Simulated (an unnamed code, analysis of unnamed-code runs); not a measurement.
# A hop of H in NbPO5 (P4/nmm), charge +1, part 3 of 4

Wanted: path and barrier of a jump of H in NbPO5 (P4/nmm) at charge +1. The case: H turning about O, in a cell of 28 host atoms with 1 H put in.

unnamed code; plane-wave PAW DFT, PBEsol; nudged elastic band between two relaxed defect structures at fixed charge in a uniform background.

So far: The structure; Relaxation of the start point, charge +1; Relaxation of the end point, charge +1.

## (4) Nudged elastic band, charge +1

3 movable images are laid between the ends on a pair-potential path, which keeps atoms from colliding in the first guess. Each image feels the true force across the path and a spring force along it. The highest image is set to climb to the top of the path.

This step: plane-wave PAW DFT, PBEsol; nudged elastic band between two relaxed defect structures at fixed charge in a uniform background.

Input file qp1.neb/input.yaml:

```yaml
crystal:
  lattice:
    - [0.0, 6.44834403, 4.0730392]
    - [6.44834403, 0.0, 4.0730392]
    - [6.44834403, 6.44834403, 0.0]
  atoms:
    - { symbol: Nb, position: [0.35285087, 0.85071756, 0.64404217] }
    - { symbol: Nb, position: [0.85357838, 0.353755, 0.14313565] }
    - { symbol: Nb, position: [0.14766813, 0.64460334, 0.34839947] }
    - { symbol: Nb, position: [0.61937259, 0.11742245, 0.87519911] }
    - { symbol: P, position: [0.25144174, 0.25154654, 0.74041727] }
    - { symbol: P, position: [0.74540379, 0.73961329, 0.2554175] }
    - { symbol: P, position: [0.2429948, 0.24175866, 0.25375705] }
    - { symbol: P, position: [0.75076506, 0.74783108, 0.74471633] }
    - { symbol: O, position: [0.27612076, 0.45262014, 0.5248501] }
    - { symbol: O, position: [0.75672043, 0.93550513, 0.04581193] }
    - { symbol: O, position: [0.44641939, 0.26008691, 0.74805598] }
    - { symbol: O, position: [0.94717395, 0.75443068, 0.25109811] }
    - { symbol: O, position: [0.36888188, 0.86432336, 0.13548417] }
    - { symbol: O, position: [0.85956487, 0.34182197, 0.68960441] }
    - { symbol: O, position: [0.13922594, 0.63418113, 0.85997418] }
    - { symbol: O, position: [0.64221009, 0.13577731, 0.34959704] }
    - { symbol: O, position: [0.24178743, 0.45293685, 0.24261697] }
    - { symbol: O, position: [0.75216052, 0.96122232, 0.73047101] }
    - { symbol: O, position: [0.453398, 0.24541474, 0.0542924] }
    - { symbol: O, position: [0.96325502, 0.75108753, 0.54559197] }
    - { symbol: O, position: [0.03526629, 0.25484886, 0.93200317] }
    - { symbol: O, position: [0.5372017, 0.73568282, 0.45461496] }
    - { symbol: O, position: [0.04667196, 0.22686834, 0.25349133] }
    - { symbol: O, position: [0.55057336, 0.73435906, 0.75053725] }
    - { symbol: O, position: [0.2292637, 0.04340486, 0.46306611] }
    - { symbol: O, position: [0.73470962, 0.55224339, 0.95636078] }
    - { symbol: O, position: [0.24809676, 0.03966684, 0.75885887] }
    - { symbol: O, position: [0.74406957, 0.52738098, 0.27215138] }
    - { symbol: H, position: [0.88874577, 0.3328702, 0.78618812] }
total_charge: 1
basis:
  ecutwfc: 420
  xc_grid: 2
hamiltonian:
  xc: pbesol
kpoints:
  mp_grid: { grid: [1, 1, 1] }
scf:
  occupations: { method: fixed }
  max_iter: 100
output:
  forces: true
neb:
  images: 3
  f_tol: 0.03
  climbing: true
  initial_path: idpp
  max_iterations: 45
  order_check: true
  final_atoms:
    - { symbol: Nb, position: [0.35349579, 0.85021419, 0.64289725] }
    - { symbol: Nb, position: [0.85644897, 0.3509007, 0.14010232] }
    - { symbol: Nb, position: [0.14708221, 0.64488733, 0.35021819] }
    - { symbol: Nb, position: [0.61987191, 0.11661865, 0.87885279] }
[... 5 atom lines left out ...]
    - { symbol: O, position: [0.76306037, 0.94347879, 0.03579415] }
    - { symbol: O, position: [0.43796999, 0.25433327, 0.75288089] }
    - { symbol: O, position: [0.95512631, 0.7731859, 0.23726209] }
    - { symbol: O, position: [0.36685373, 0.86602255, 0.12215962] }
    - { symbol: O, position: [0.84430712, 0.3569222, 0.59979695] }
[... 2 atom lines left out ...]
    - { symbol: O, position: [0.25381931, 0.46070503, 0.23057378] }
    - { symbol: O, position: [0.74764105, 0.95096588, 0.737334] }
    - { symbol: O, position: [0.46383861, 0.24906788, 0.04725413] }
    - { symbol: O, position: [0.955709, 0.73920476, 0.55326169] }
[... 8 atom lines left out ...]
    - { symbol: H, position: [0.83550762, 0.3857683, 0.48300635] }
```

Run with:

```
$ dft run input.yaml --threads 4 --pin off --max-ram 7536MiB --backend cpu --events-out ev --progress --plain --runs-dir out
```

Numbers of over 12 decimals in the logs are rounded to 6 here.

What it wrote:

```text
[...]
Warning: neb: disabling space-group detection — the band's intermediate images generally break the endpoint symmetry, so no spatial operation reduces the k-mesh or symmetrises the density, except that a semilocal band can use its path's symmetry ahead of [...]
[...]
parallel-image band execution: 3 concurrent image workers
NEB image 0
Crystal: 29 atoms, lattice volume = 338.723 Å³
Basis set: ecut = 420 eV, 6633 PW (Γ), exchange–correlation on 108×108×128 points (8 copies of the dense FFT grid, shifted against one another)
Bands: 125, of which v1, the nominal top of the filled ones, is band 96 counted from 1 (95 counted from 0)
Symmetry: 1 space group operations
k-points: 1
[...]
SCF iter   1: F=—  HF=-32202.048932 eV  |F-HF|=—  |Δ(HF+E_count)|=         —  Δρ=1.03e-2  dr2=3.56e-1  ethr=1.77e-3  ⟨swp⟩=5.0  Hψ=477  notcnv=0  defer=24
[...]
SCF iter  11: F=-32201.978841 eV  HF=-32201.978841 eV  |F-HF|=1.14e-8  |Δ(HF+E_count)|=   1.15e-7  Δρ=3.55e-6  dr2=5.04e-8  ethr=5.21e-11  ⟨swp⟩=5.0  Hψ=384  notcnv=0
SCF 1 converged in 11 iterations: F = -32201.978841 eV  dr2 = 5.04e-8
[...]
NSCF: frozen V_eff on 1 k-points
NEB image 4
SCF iter   1: F=—  HF=-32202.048803 eV  |F-HF|=—  |Δ(HF+E_count)|=         —  Δρ=1.03e-2  dr2=3.56e-1  ethr=1.77e-3  ⟨swp⟩=5.0  Hψ=477  notcnv=0  defer=24
[...]
SCF iter  11: F=-32201.978826 eV  HF=-32201.978826 eV  |F-HF|=1.21e-8  |Δ(HF+E_count)|=   1.16e-7  Δρ=3.59e-6  dr2=5.12e-8  ethr=5.21e-11  ⟨swp⟩=5.0  Hψ=372  notcnv=0
SCF 2 converged in 11 iterations: F = -32201.978826 eV  dr2 = 5.12e-8
[...]
NEB end point (image 0): max|allowed force component| = 1.028e-2 eV/Å (the criterion of neb.relax_end_points is 1.000e-2)
NEB end point (image 4): max|allowed force component| = 1.125e-2 eV/Å (the criterion of neb.relax_end_points is 1.000e-2)
NEB image 1
SCF iter   1: F=—  HF=-32201.401801 eV  |F-HF|=—  |Δ(HF+E_count)|=         —  Δρ=1.10e-2  dr2=4.26e-1  ethr=1.77e-3  ⟨swp⟩=5.0  Hψ=445  notcnv=0  defer=24
[...]
SCF iter  10: F=-32201.309940 eV  HF=-32201.309940 eV  |F-HF|=3.53e-8  |Δ(HF+E_count)|=   9.31e-8  Δρ=4.59e-6  dr2=7.74e-8  ethr=5.21e-11  ⟨swp⟩=3.0  Hψ=437  notcnv=0
SCF 3 converged in 10 iterations: F = -32201.309940 eV  dr2 = 7.74e-8
NEB image 2
SCF iter   1: F=—  HF=-32200.696361 eV  |F-HF|=—  |Δ(HF+E_count)|=         —  Δρ=1.12e-2  dr2=4.44e-1  ethr=1.77e-3  ⟨swp⟩=5.0  Hψ=445  notcnv=0  defer=24
[...]
SCF iter  10: F=-32200.598478 eV  HF=-32200.598478 eV  |F-HF|=1.91e-8  |Δ(HF+E_count)|=   5.63e-8  Δρ=4.50e-6  dr2=8.65e-8  ethr=5.21e-11  ⟨swp⟩=4.0  Hψ=442  notcnv=0
SCF 4 converged in 10 iterations: F = -32200.598478 eV  dr2 = 8.65e-8
NEB image 3
SCF iter   1: F=—  HF=-32201.383361 eV  |F-HF|=—  |Δ(HF+E_count)|=         —  Δρ=1.11e-2  dr2=4.31e-1  ethr=1.77e-3  ⟨swp⟩=5.0  Hψ=445  notcnv=0  defer=24
[...]
SCF iter  10: F=-32201.290927 eV  HF=-32201.290927 eV  |F-HF|=4.81e-8  |Δ(HF+E_count)|=   2.33e-7  Δρ=3.41e-6  dr2=4.50e-8  ethr=5.21e-11  ⟨swp⟩=5.0  Hψ=395  notcnv=0
SCF 5 converged in 10 iterations: F = -32201.290927 eV  dr2 = 4.50e-8
NEB iter   1: max|band force component| = 1.931e0 eV/Å  barrier→ = 1.3804 eV  barrier← = 1.3803 eV  Δτ_max = 0.1955 Å  (52 SCF iters)
NEB image 1
[...]
iter 1 solved again at ethr=1.02e-4 eV; its pass at ethr=3.10e-3 eV (dr2=1.95e-1 eV) is discarded
[...]
SCF iter  10: F=-32201.620882 eV  HF=-32201.620882 eV  |F-HF|=2.17e-8  |Δ(HF+E_count)|=   1.29e-7  Δρ=4.32e-6  dr2=5.98e-8  ethr=5.21e-11  ⟨swp⟩=5.0  Hψ=429  notcnv=0
SCF 6 converged in 10 iterations: F = -32201.620882 eV  dr2 = 5.98e-8
NEB image 2
[...]
SCF iter  11: F=-32201.261352 eV  HF=-32201.261352 eV  |F-HF|=8.40e-10  |Δ(HF+E_count)|=   1.91e-9  Δρ=1.79e-6  dr2=1.17e-8  ethr=5.21e-11  ⟨swp⟩=5.0  Hψ=380  notcnv=0
SCF 7 converged in 11 iterations: F = -32201.261352 eV  dr2 = 1.17e-8
NEB image 3
[...]
SCF iter  10: F=-32201.636449 eV  HF=-32201.636449 eV  |F-HF|=3.12e-8  |Δ(HF+E_count)|=   1.18e-7  Δρ=4.73e-6  dr2=7.02e-8  ethr=5.21e-11  ⟨swp⟩=5.0  Hψ=429  notcnv=0
SCF 8 converged in 10 iterations: F = -32201.636449 eV  dr2 = 7.02e-8
NEB iter   2: max|band force component| = 1.143e0 eV/Å  barrier→ = 0.7175 eV  barrier← = 0.7175 eV  Δτ_max = 0.1957 Å  (31 SCF iters)
NEB image 1
[...]
SCF iter  10: F=-32201.753475 eV  HF=-32201.753475 eV  |F-HF|=1.17e-8  |Δ(HF+E_count)|=   5.68e-8  Δρ=2.89e-6  dr2=3.11e-8  ethr=5.21e-11  ⟨swp⟩=5.0  Hψ=427  notcnv=0
SCF 9 converged in 10 iterations: F = -32201.753475 eV  dr2 = 3.11e-8
NEB image 2
[...]
SCF iter  10: F=-32201.597501 eV  HF=-32201.597501 eV  |F-HF|=1.99e-8  |Δ(HF+E_count)|=   1.41e-7  Δρ=4.49e-6  dr2=6.85e-8  ethr=5.21e-11  ⟨swp⟩=5.0  Hψ=427  notcnv=0
SCF 10 converged in 10 iterations: F = -32201.597501 eV  dr2 = 6.85e-8
NEB image 3
[...]
SCF iter  10: F=-32201.779627 eV  HF=-32201.779627 eV  |F-HF|=1.01e-8  |Δ(HF+E_count)|=   4.82e-8  Δρ=2.59e-6  dr2=2.41e-8  ethr=5.21e-11  ⟨swp⟩=5.0  Hψ=420  notcnv=0
SCF 11 converged in 10 iterations: F = -32201.779627 eV  dr2 = 2.41e-8
NEB iter   3: max|band force component| = 6.443e-1 eV/Å  barrier→ = 0.3813 eV  barrier← = 0.3813 eV  Δτ_max = 0.1952 Å  (30 SCF iters)
[... from here on, the SCF cycles and remarks between the steps are left out ...]
NEB iter   4: max|band force component| = 4.609e-1 eV/Å  barrier→ = 0.1916 eV  barrier← = 0.1916 eV  CI = image 2  Δτ_max = 0.1968 Å  (30 SCF iters)
NEB iter   5: max|band force component| = 6.379e-1 eV/Å  barrier→ = 0.1371 eV  barrier← = 0.1370 eV  CI = image 1  Δτ_max = 0.1946 Å  (30 SCF iters)
NEB iter   6: max|band force component| = 3.188e-1 eV/Å  barrier→ = 0.1347 eV  barrier← = 0.1347 eV  CI = image 1  Δτ_max = 0.1946 Å  (28 SCF iters)
NEB iter   7: max|band force component| = 3.015e-1 eV/Å  barrier→ = 0.1317 eV  barrier← = 0.1317 eV  CI = image 1  Δτ_max = 0.0315 Å  (27 SCF iters)
NEB iter   8: max|band force component| = 1.537e-1 eV/Å  barrier→ = 0.1295 eV  barrier← = 0.1295 eV  CI = image 1  Δτ_max = 0.0344 Å  (24 SCF iters)
NEB iter   9: max|band force component| = 1.390e-1 eV/Å  barrier→ = 0.1276 eV  barrier← = 0.1276 eV  CI = image 1  Δτ_max = 0.0274 Å  (25 SCF iters)
NEB iter  10: max|band force component| = 8.854e-2 eV/Å  barrier→ = 0.1265 eV  barrier← = 0.1264 eV  CI = image 1  Δτ_max = 0.0162 Å  (24 SCF iters)
[...]
SCF iter  13: F=-32201.485655 eV  HF=-32201.485655 eV  |F-HF|=2.91e-11  |Δ(HF+E_count)|=  9.60e-10  Δρ=5.07e-7  dr2=9.19e-10  ethr=1.00e-12  ⟨swp⟩=4.0  Hψ=441  notcnv=0
SCF 84 converged in 13 iterations: F = -32201.485655 eV  dr2 = 9.19e-10
NEB point 19 about image 1
SCF iter   1: F=—  HF=-32201.677240 eV  |F-HF|=—  |Δ(HF+E_count)|=         —  Δρ=6.12e-3  dr2=1.03e-1  ethr=7.30e-4  ⟨swp⟩=6.0  Hψ=258  notcnv=0  defer=27
[...]
SCF iter  13: F=-32201.647275 eV  HF=-32201.647275 eV  |F-HF|=3.38e-10  |Δ(HF+E_count)|=  3.89e-10  Δρ=4.53e-7  dr2=6.75e-10  ethr=1.00e-12  ⟨swp⟩=5.0  Hψ=383  notcnv=0
SCF 85 converged in 13 iterations: F = -32201.647275 eV  dr2 = 6.75e-10
NEB point 20 about image 1
SCF iter   1: F=—  HF=-32201.679490 eV  |F-HF|=—  |Δ(HF+E_count)|=         —  Δρ=6.89e-3  dr2=1.41e-1  ethr=6.71e-4  ⟨swp⟩=6.0  Hψ=259  notcnv=0  defer=27
[...]
SCF iter  13: F=-32201.635734 eV  HF=-32201.635734 eV  |F-HF|=2.44e-10  |Δ(HF+E_count)|=  1.02e-10  Δρ=4.20e-7  dr2=5.88e-10  ethr=1.00e-12  ⟨swp⟩=3.0  Hψ=431  notcnv=0
SCF 86 converged in 13 iterations: F = -32201.635734 eV  dr2 = 5.88e-10
NEB point between images 0 and 1
[...]
SCF iter  10: F=-32201.911154 eV  HF=-32201.911154 eV  |F-HF|=1.76e-8  |Δ(HF+E_count)|=   1.09e-7  Δρ=4.57e-6  dr2=8.04e-8  ethr=5.21e-11  ⟨swp⟩=5.0  Hψ=436  notcnv=0
SCF 87 converged in 10 iterations: F = -32201.911154 eV  dr2 = 8.04e-8
NEB point between images 1 and 2
[...]
SCF iter  11: F=-32201.918204 eV  HF=-32201.918204 eV  |F-HF|=3.66e-9  |Δ(HF+E_count)|=   1.09e-9  Δρ=1.22e-6  dr2=5.45e-9  ethr=5.21e-11  ⟨swp⟩=5.0  Hψ=369  notcnv=0
SCF 88 converged in 11 iterations: F = -32201.918204 eV  dr2 = 5.45e-9
NEB point between images 2 and 3
[...]
SCF iter  10: F=-32201.894170 eV  HF=-32201.894170 eV  |F-HF|=4.58e-9  |Δ(HF+E_count)|=   1.67e-7  Δρ=5.03e-6  dr2=8.75e-8  ethr=5.21e-11  ⟨swp⟩=5.0  Hψ=445  notcnv=0
SCF 89 converged in 10 iterations: F = -32201.894170 eV  dr2 = 8.75e-8
NEB point between images 3 and 4
[...]
SCF iter  10: F=-32201.944944 eV  HF=-32201.944944 eV  |F-HF|=2.96e-8  |Δ(HF+E_count)|=   1.25e-7  Δρ=5.16e-6  dr2=9.16e-8  ethr=5.21e-11  ⟨swp⟩=5.0  Hψ=430  notcnv=0
SCF 90 converged in 10 iterations: F = -32201.944944 eV  dr2 = 9.16e-8
NEB point between images 0 and 1
[...]
SCF iter  11: F=-32201.955275 eV  HF=-32201.955275 eV  |F-HF|=5.65e-9  |Δ(HF+E_count)|=   7.70e-8  Δρ=1.64e-6  dr2=1.18e-8  ethr=5.21e-11  ⟨swp⟩=5.0  Hψ=374  notcnv=0
SCF 91 converged in 11 iterations: F = -32201.955275 eV  dr2 = 1.18e-8
NEB point between images 0 and 1
[...]
SCF iter   9: F=-32201.873316 eV  HF=-32201.873316 eV  |F-HF|=1.31e-8  |Δ(HF+E_count)|=   1.46e-8  Δρ=3.39e-6  dr2=4.22e-8  ethr=5.21e-11  ⟨swp⟩=3.0  Hψ=435  notcnv=0
SCF 92 converged in 9 iterations: F = -32201.873316 eV  dr2 = 4.22e-8
NEB point between images 2 and 3
[...]
SCF iter   9: F=-32201.954570 eV  HF=-32201.954570 eV  |F-HF|=2.18e-8  |Δ(HF+E_count)|=   8.17e-8  Δρ=4.75e-6  dr2=7.99e-8  ethr=5.21e-11  ⟨swp⟩=4.0  Hψ=443  notcnv=0
SCF 93 converged in 9 iterations: F = -32201.954570 eV  dr2 = 7.99e-8
NEB point between images 2 and 3
[...]
SCF iter  11: F=-32201.855382 eV  HF=-32201.855382 eV  |F-HF|=9.60e-9  |Δ(HF+E_count)|=   1.47e-7  Δρ=3.45e-6  dr2=4.37e-8  ethr=5.21e-11  ⟨swp⟩=5.0  Hψ=400  notcnv=0
SCF 94 converged in 11 iterations: F = -32201.855382 eV  dr2 = 4.37e-8
NEB iter  21: max|band force component| = 2.965e-2 eV/Å  barrier→ = 0.1202 eV  barrier← = 0.1202 eV  CI = image 1  CI's point: of a kind that is not told: the force calls were inconclusive, a negative curvature could not be distinguished from the path's own, the only one lies far off the path, or fixed occupations may fill a level only in part  Δτ_max = 0.0000 Å  (352 SCF iters)
SCF converged after 6 iterations
Free energy (F): -32201.858674 eV
[...]
Internal energy: -32201.858674 eV  (E = F + TS)
E sigma→0 (E₀):  -32201.858674 eV
Fermi energy:    5.675371 eV
[...]
--- Forces (eV/Å), atoms counted from 1 ---
  atom   1  Nb    -0.00114060     0.00129065    -0.00047930
  atom   2  Nb     0.00070683     0.00025655     0.00017723
  atom   3  Nb     0.00062082    -0.00064329    -0.00084697
  atom   4  Nb     0.00166172    -0.00122648    -0.00401008
  [... 5 atoms left out ...]
  atom  10  O      0.00217847     0.00217486    -0.00204934
  atom  11  O     -0.00228714    -0.00131611     0.00240729
  [... 1 atom left out ...]
  atom  13  O     -0.00054268    -0.00007690     0.00260639
  atom  14  O      0.00027126     0.00029320     0.00396010
  [... 2 atoms left out ...]
  atom  17  O     -0.00159561     0.00276534    -0.00060393
  atom  18  O     -0.00233337     0.00110404     0.00078241
  atom  19  O     -0.00183534    -0.00256031     0.00139305
  [... 9 atoms left out ...]
  atom  29  H      0.00016647     0.00133920    -0.00251278
  max |Σ_I F_I| component: 1.08e-5 eV/Å
--- Band table (eV) ---
[...]
this run last wrote the band of iteration 21 to <dir>
--- NEB band (5 images, 21 band iterations, 845 SCF iterations) ---
  forward barrier  = 0.120167 eV
  backward barrier = 0.120152 eV
  climbing image's point = of a kind that is not told: the force calls were inconclusive, a negative curvature could not be distinguished from the path's own, the only one lies far off the path, or fixed occupations may fill a level only in part (lowest [...]
  energies are F+E_penalty+E_count in eV, relative to image 0
  image     s (Å)  Δ vs image 0  max|band force component| (eV/Å)
      0    0.0000      0.000000                                 —
  *   1    0.9330      0.120167                          8.394e-3
      2    2.1229      0.001409                          1.166e-2
      3    3.3129      0.106489                          2.965e-2
      4    4.5029      0.000015                                 —
  climbing-image geometry (image 1):
  cell:  # Å, volume = 338.7232 Å³
    - [0.0, 6.44834403, 4.0730392]
    - [6.44834403, 0.0, 4.0730392]
    - [6.44834403, 6.44834403, 0.0]
  atoms:
    - { symbol: Nb, position: [0.350388, 0.854103, 0.642392] }
    - { symbol: Nb, position: [0.849851, 0.354560, 0.142871] }
    - { symbol: Nb, position: [0.141370, 0.650465, 0.346555] }
    - { symbol: Nb, position: [0.612199, 0.121374, 0.875667] }
    - { symbol: P, position: [0.251809, 0.254930, 0.741968] }
    - { symbol: P, position: [0.741127, 0.746608, 0.250362] }
    - { symbol: P, position: [0.238666, 0.249237, 0.253170] }
    - { symbol: P, position: [0.744049, 0.743927, 0.747648] }
    - { symbol: O, position: [0.257590, 0.456423, 0.537250] }
    - { symbol: O, position: [0.755362, 0.951478, 0.042363] }
    - { symbol: O, position: [0.458046, 0.268816, 0.731506] }
    - { symbol: O, position: [0.945219, 0.753032, 0.246983] }
    - { symbol: O, position: [0.369336, 0.863391, 0.133556] }
    - { symbol: O, position: [0.871556, 0.333847, 0.662645] }
    - { symbol: O, position: [0.132675, 0.641865, 0.859389] }
    - { symbol: O, position: [0.636964, 0.137530, 0.354955] }
    - { symbol: O, position: [0.251510, 0.459474, 0.236858] }
    - { symbol: O, position: [0.742470, 0.949961, 0.743470] }
    - { symbol: O, position: [0.442113, 0.250529, 0.050130] }
    - { symbol: O, position: [0.953903, 0.757296, 0.540421] }
    - { symbol: O, position: [0.047430, 0.243706, 0.947334] }
    - { symbol: O, position: [0.534646, 0.740284, 0.452022] }
    - { symbol: O, position: [0.034476, 0.239184, 0.262634] }
    - { symbol: O, position: [0.542603, 0.731219, 0.754429] }
    - { symbol: O, position: [0.229565, 0.048909, 0.458980] }
    - { symbol: O, position: [0.737151, 0.541294, 0.951255] }
    - { symbol: O, position: [0.245164, 0.046342, 0.756360] }
    - { symbol: O, position: [0.733048, 0.541610, 0.260097] }
    - { symbol: H, position: [0.958936, 0.268228, 0.726595] }
```

Run time: 2.3 min. Hardware: 4 threads of AMD EPYC 7R13 (Zen 3), shared host; peak memory 1.1 GiB; 7.3 min of CPU time.

Images along the path:

| image | path (Å) | energy (eV) | H29: x, y, z (Å) |
| --- | --- | --- | --- |
| 0 | 0.000 | 0.0000 | 7.216, 10.801, 4.976 |
| 1 | 0.933 | 0.1202 | 6.415, 10.869, 4.998 |
| 2 | 2.123 | 0.0014 | 5.367, 10.476, 4.983 |
| 3 | 3.313 | 0.1065 | 5.185, 9.436, 4.979 |
| 4 | 4.503 | 0.0000 | 5.602, 8.502, 4.974 |

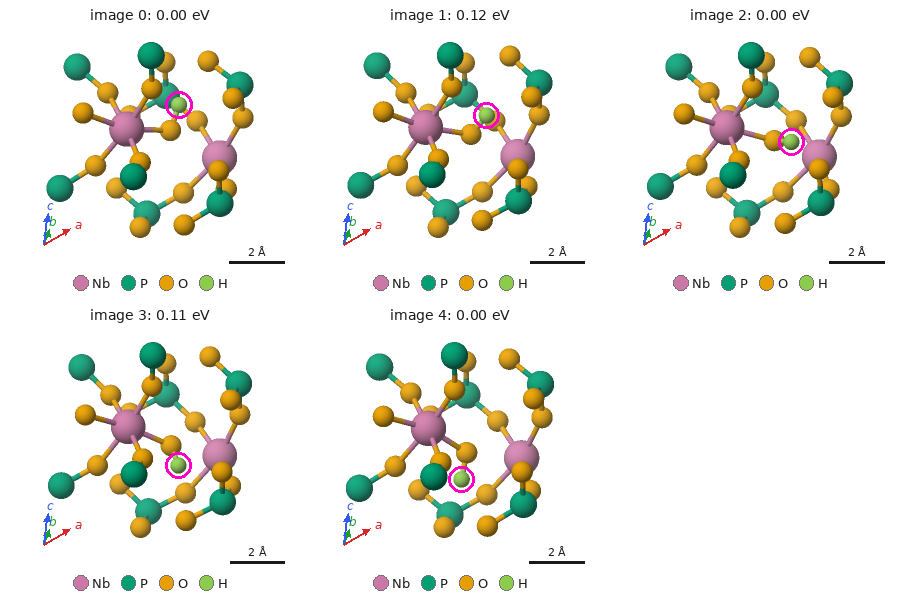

Images along the path; H29 is ringed.

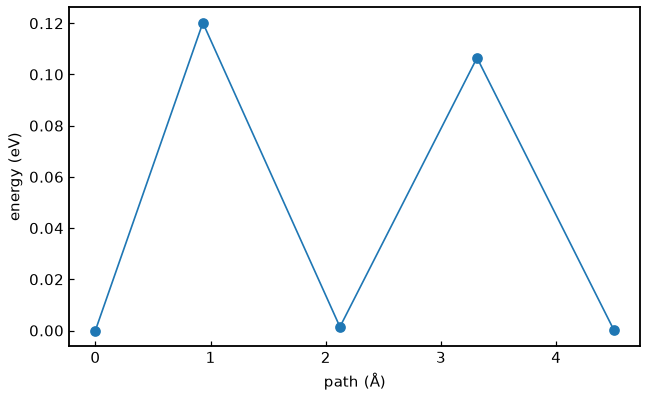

Energy along the path.

This step gave:

| Item | Value |
| --- | --- |
| free energy | -32201.8587 eV |
| barrier forward | 0.1202 eV |
| barrier backward | 0.1202 eV |
| end less start | 1.46e-5 eV |
| hop length | 2.808 Å |

Track of the atom that was set to move:

| image | x (Å) | y (Å) | z (Å) | nearest neighbour | distance (Å) |
| --- | --- | --- | --- | --- | --- |
| 0 | 7.216 | 10.8 | 4.976 | O | 0.992 |
| 1 | 6.415 | 10.87 | 4.998 | O | 0.98 |
| 2 | 5.367 | 10.48 | 4.983 | O | 0.99 |
| 3 | 5.185 | 9.436 | 4.979 | O | 0.981 |
| 4 | 5.602 | 8.502 | 4.974 | O | 0.992 |

The band met its tolerance of 0.03 eV/Å after 21 iterations, with image 1 on top (the start counts as 0). H29, which moves farthest between the ends, has 1 O at 0.99 Å nearest at the start and 1 O at 0.98 Å at the top. The path has 2 maxima, and only the highest was climbed. In at least one step between neighbouring images a covalent bond changes partner or an atom goes far. The images sample such a step coarsely, so the top may lie higher.

(Part 3 of 4 ends here.)

[Logs are printed without paths, hosts, clocks, repeated set-up lines and the standing remarks that a program may print on its own settings, such as how far it seeks lower states.]

[Hosts, paths, dates, database ids (printed as entryN), source tags and the programs' standing remarks are cut or masked in the printed files.]
